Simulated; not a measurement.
# CuAgO2: which magnetic order is lowest, part 2 of 2

Does CuAgO2 prefer parallel or opposed moments?

Plane-wave spin-polarised DFT; first run at PBEsol with U = 6 eV on Cu d; each input names its own settings.

So far, largest site moment (μB): step 2 (order 1, typed as ferro +) 0.398; step 3 (start 2: antiferro q=(1/2,1/2,1/2) +−) 0.375.

## Step 4: Order 3, typed as antiferro q=(0,1/2,0) +− (continued)

Level of this step: PBEsol with U = 6 eV on Cu d; plane-wave spin-polarised DFT, collinear, default PAW files, self-consistent single point.

Site moment by atom:

| atom | site moment (μB) |
| --- | --- |
| Cu1 | 0.382 |
| Cu2 | -0.382 |
| Ag3 | 0.000 |
| Ag4 | 0.000 |
| O5 | 0.057 |
| O6 | -0.057 |
| O7 | 0.057 |
| O8 | -0.057 |

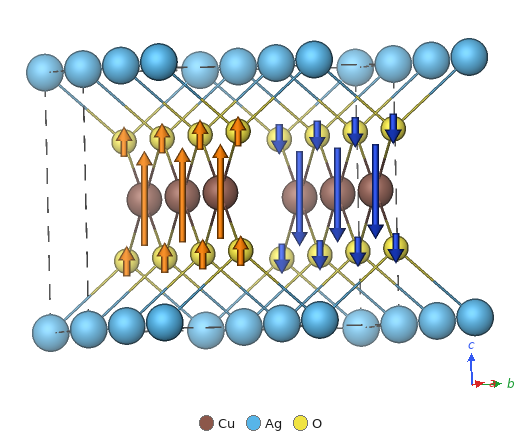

Site moment as arrows, the longest 0.382 μB. Up and down stand for the sign. Arrows give size and sign along the axis of quantisation, drawn up and down the page. Each arrow also spans its atom, so small moments look longer than they are. The two directions have two colours. 3×1×1 cells are drawn. Some periodic images of atoms are drawn too.

The run ends antiferromagnetic, with moments up to 0.382 μB, 0.689 meV an atom above the first run in free energy.

## Step 5: Order 4, typed as antiferro q=(0,1/2,1/2) +−

A self-consistent run from these starting moments shows which magnetic state they lead to.

The shells start from the occupation matrices of the lowest run so far, in the hope that the orders share one orbital state.

The cell is doubled to 8 atoms to hold this order.

This run holds the same structure in another cell (c 5.404 → 6.360 Å, α 90.0 → 58.2°).

Contents of input.yaml:

```yaml
crystal:
  lattice:
    - [2.81644281, 0.0, 0.0]
    - [0.0, 6.70778514, 0.0]
    - [0.0, 3.35389257, 5.40417723]
  atoms:
    - { symbol: Cu, position: [0.5, 0.0, 0.5], spin: 1.0 }
    - { symbol: Cu, position: [0.5, 0.5, 0.5], spin: -1.0 }
    - { symbol: Ag, position: [0.0, 0.0, 0.0] }
    - { symbol: Ag, position: [0.0, 0.5, 0.0] }
    - { symbol: O, position: [0.0, 0.11457511, 0.27084978] }
    - { symbol: O, position: [0.0, 0.61457511, 0.27084978] }
    - { symbol: O, position: [0.0, 0.88542489, 0.72915022] }
    - { symbol: O, position: [0.0, 0.38542489, 0.72915022] }
magnetization:
  spin_polarized: true
kpoints:
  mp_grid: { grid: [11, 6, 6] }
hamiltonian:
  xc: pbesol
  hubbard:
    occupation_matrices:
      a0_more:
        matrix:
          - [0.9935, 0.0, 0.0, -0.0066, 0.0]
          - [0.0, 0.9055, 0.0, 0.0, 0.0]
          - [0.0, 0.0, 0.9947, 0.0, 0.0]
          - [-0.0066, 0.0, 0.0, 0.9804, 0.0]
          - [0.0, 0.0, 0.0, 0.0, 0.9933]
      a0_less:
        matrix:
          - [0.9932, 0.0, 0.0, -0.0074, 0.0]
          - [0.0, 0.5358, 0.0, 0.0, 0.0]
          - [0.0, 0.0, 0.9945, 0.0, 0.0]
          - [-0.0074, 0.0, 0.0, 0.9788, 0.0]
          - [0.0, 0.0, 0.0, 0.0, 0.9931]
    sites:
      - { site: 0, l: d, u_eff: 6.0, starting_ns: [{ spin: up, occupation_matrix: a0_more }, { spin: down, occupation_matrix: a0_less }] }
      - { site: 1, l: d, u_eff: 6.0, starting_ns: [{ spin: up, occupation_matrix: a0_less }, { spin: down, occupation_matrix: a0_more }] }
scf:
  occupations: { method: fermi_dirac, width: 0.1 }
  lower_state_search: "off"
checkpoint:
  write: ground.run
  compress: false
  write_wavefunctions: false
  write_every: 100000
```

Launch:

```sh
$ dft run input.yaml --threads 2 --pin off --max-ram 5120MiB --backend cpu --events-out ev --progress --plain --runs-dir out
```

Numbers of over 12 decimals in the logs are rounded to 6 here.

What it wrote:

```text
[...]
Crystal: 8 atoms, lattice volume = 102.096 Å³
Basis set: ecut = 420 eV, 2025 PW (Γ)
Bands: 62, of which v1, the nominal top of the filled ones, is band 50 counted from 1 (49 counted from 0)
Symmetry: 8 space group operations
[...]
k-points: 78 of 396
[...]
Starting moments: Σ|m| = 2 μB on 2 of 8 sites
[...]
Free energy (F): -30455.374242 eV
[...]
Internal energy: -30455.246848 eV  (E = F + TS)
E sigma→0 (E₀):  -30455.310545 eV
Entropy (-TS):   -0.127394 eV (-15.924 meV/atom)
Fermi energy:    10.437610 eV
[...]
--- Specified on-site occupations, and those of the state reported ---
  electrons in the specified blocks: 18.7256 specified, 18.7593 found
[...]
Occupation matrices written to <dir>
[key lines of the parts left out:]
SCF converged after 21 iterations
Magnetization: 0.0000 μB (50.0000 up, 50.0000 down)
```

Elapsed: 41 s, on 2 threads of Arm Neoverse V2, shared host; peak memory 1 GiB; 82 s of CPU time.

The run ends antiferromagnetic, with moments up to 0.347 μB, 2.86 meV an atom above the first run in free energy.

## Step 6: Ranking

Lowest of the starts tried; no proof of the ground state. Ranking, by row:

| typed order | final state | order kept | energy over the lowest (meV an atom) | energy (meV a magnetic atom) | largest moment (μB) | net moment (μB a cell) | atoms |
| --- | --- | --- | --- | --- | --- | --- | --- |
| ferro + | ferromagnetic | yes | 0 | 0 | 0.398 | 0.462 | 4 |
| antiferro q=(0,1/2,0) +- | antiferromagnetic | yes | 0.689 | 2.758 | 0.382 | 0 | 8 |
| antiferro q=(1/2,1/2,1/2) +- | antiferromagnetic | yes | 2.006 | 8.024 | 0.375 | 0 | 8 |
| antiferro q=(0,1/2,1/2) +- | antiferromagnetic | yes | 2.857 | 11.43 | 0.347 | 0 | 8 |

## Step 7: Do the couplings give these energies?

Couplings from a run on the lowest state (constrained moments), the nearest shells, then any above a tenth of the largest J:

```csv
pair,distance (Å),mean J (meV),range within the shell (meV)
Cu–Cu,2.82,-1.29,0
Cu–Cu,3.35,1.64,0
Cu–Cu,4.38,0.00215,0
Cu–Cu,5.40,3.01,0
Cu–Cu,5.63,0.975,0
Cu–Cu,6.09,0.185,0
Cu–Cu,6.36,-0.278,0
Cu–Cu,6.56,-0.510,0
Cu–Cu,7.81,-0.341,0
Cu–Cu,8.45,-0.406,0
Cu–Cu,11.27,-0.325,0
```

With E = −Σ J e·e over ordered pairs, summed pair by pair out to 11.66 Å, the orders cost (meV a magnetic atom):

| typed order | self-consistent | from the couplings |
| --- | --- | --- |
| ferro + | 0.0 | 0.0 |
| antiferro q=(0,1/2,0) +- | 2.8 | 0.9 |
| antiferro q=(1/2,1/2,1/2) +- | 8.0 | 9.6 |
| antiferro q=(0,1/2,1/2) +- | 11.4 | 14.3 |

## Step 8: Outcome

| Property | Result |
| --- | --- |
| lowest state found | ferromagnetic (typed ferro +) |
| largest site moment in that state | 0.398 μB |
| net moment a cell in that state | 0.46 μB |
| next state | antiferromagnetic, 2.76 meV a magnetic atom higher |

In words: Of the runs that finished, the ferromagnetic state from the start «ferro +» lies lowest, with moments up to 0.398 μB, 2.8 meV a magnetic atom below the next, an antiferromagnetic state. A coupling run on the lowest state with moments reads a negative rotation (-7.7 meV a cell at q = (0.21, 0.00, 0.00) of its cell, a point of a coarse mesh), so another order, collinear or not, may lie lower; for orders in the ranking the self-consistent energies outweigh this reading. The couplings rank the orders as the self-consistent runs do; the largest miss is 2.84 meV, on an order at 11.4 meV. These are free energies at a smearing of 0.1 eV; extrapolated to zero width the step to the next state is 3.66 meV a magnetic atom.

**Limits.** The k meshes of the cells are not all equivalent, which blurs small differences. Only free energies at a smearing of 0.1 eV are compared; with states at the Fermi level the differences shift at zero width. Only 4 distinct end states were reached, which is no proof of the ground state: further patterns and wavevectors are not in the ranking. The cell is a computed entry of a database, at its computed volume; whether it is the phase that this substance takes at low temperature was not checked, so the results belong to this structure alone. This state has no gap, for one spin at least. Whether the real crystal is a metal was not checked: correlation or a distortion that this level or cell lacks can open a gap in such compounds, and a U can create order in a metal.

[Logs and program files are shortened in this print: banners, set-up blocks, solver, clock and traceback lines can be left out without a mark of their own.]

[Logs are printed without paths, hosts, clocks, repeated set-up lines and the standing remarks that a program may print on its own settings, such as how far it seeks lower states.]

[Hosts, paths, dates, database ids (printed as entryN), source tags and the programs' standing remarks are cut or masked in the printed files.]

[Where a cell is said to come from a database of computed structures, the database is the Materials Project.]
